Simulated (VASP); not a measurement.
# Neighbours in CeO₂, shell by shell

Cerianite (CeO₂) (space group Fm3̄m, No. 225); a = 5.398 Å. This is the relaxed structure, by PBEsol in VASP.

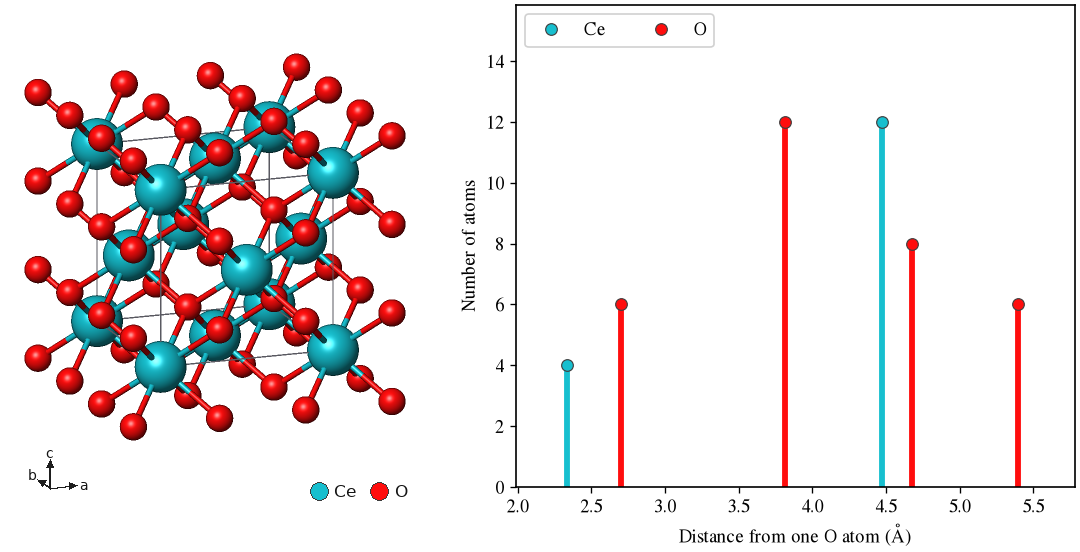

Counting outward from one O, the atoms come in shells: 4 Ce at 2.34 Å, 6 O at 2.70 Å, 12 O at 3.82 Å and 12 Ce at 4.48 Å. A pair distribution function has its peaks at these distances, each broadened by the atoms' motion. The nearest other O atoms lie 2.70 Å away, 1.15 times as far as the first shell.

```
distance (Å)  element  atoms
       2.337       Ce      4
       2.699        O      6
       3.817        O     12
       4.475       Ce     12
       4.674        O      8
       5.398        O      6
```

The run (VASP, cell relaxation, PBEsol, spin-polarised, CeO2, 6 atoms, k-mesh 10×10×10, cutoff 520 eV) took 4.2 min on 8 MPI ranks of Intel Xeon Platinum 8375C at 2.90GHz (Ice Lake), shared host.
